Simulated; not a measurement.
# Atomic motion in the optical modes of LuPd₃

LuPd₃ in the cubic space group Pm3̄m; a = 4.131 Å. The arrows show how the atoms move in one of the vibrations at the zone centre; half a period later all arrows turn round. Modes computed with RPBE by linear response (a plane-wave cutoff of 420 eV and 12 × 12 × 12 k-points), at the computed lattice constants.

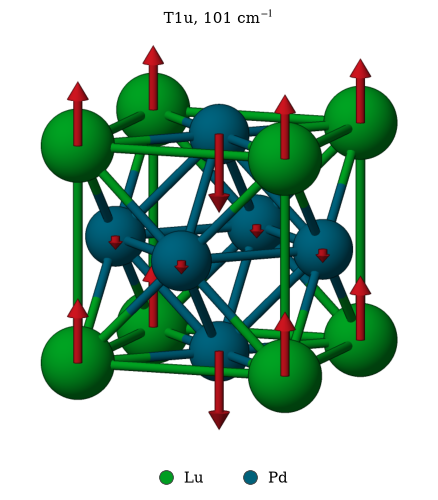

The T1u mode at 101 cm⁻¹ is threefold, so the motion can also point elsewhere; in it Lu has 51 % of the kinetic energy.

Run time: 53 s on 8 threads of Intel Xeon Platinum 8488C (Sapphire Rapids), shared host (DFPT phonons, RPBE, LuPd3, 4 atoms, k-mesh 12×12×12, cutoff 420 eV).
